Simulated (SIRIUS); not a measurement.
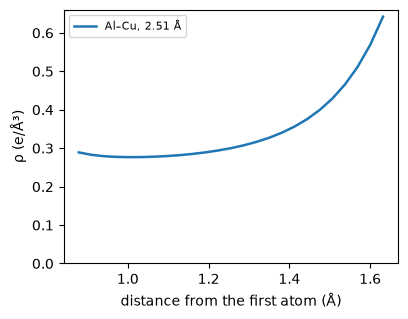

The picture shows: Al2Cu. Electron density along straight lines between neighbouring atoms. The curves leave out the atomic cores.

Space group P4/mmm; a structure from a database of computed crystals, not necessarily the ambient phase.

The calculation used SIRIUS, Kohn-Sham DFT of a periodic cell, PBEsol, all-electron FP-LAPW.

The calculation treats all electrons.

> What can be read from the curves?

Al–Cu (2.51 Å): ρ at the midpoint is about 0.3 e/Å³.

The PBEsol single point behind this (3 atoms in its input) took 1.9 min (wall time) on one thread of Arm Neoverse V1. The host was shared, so the time is rough.
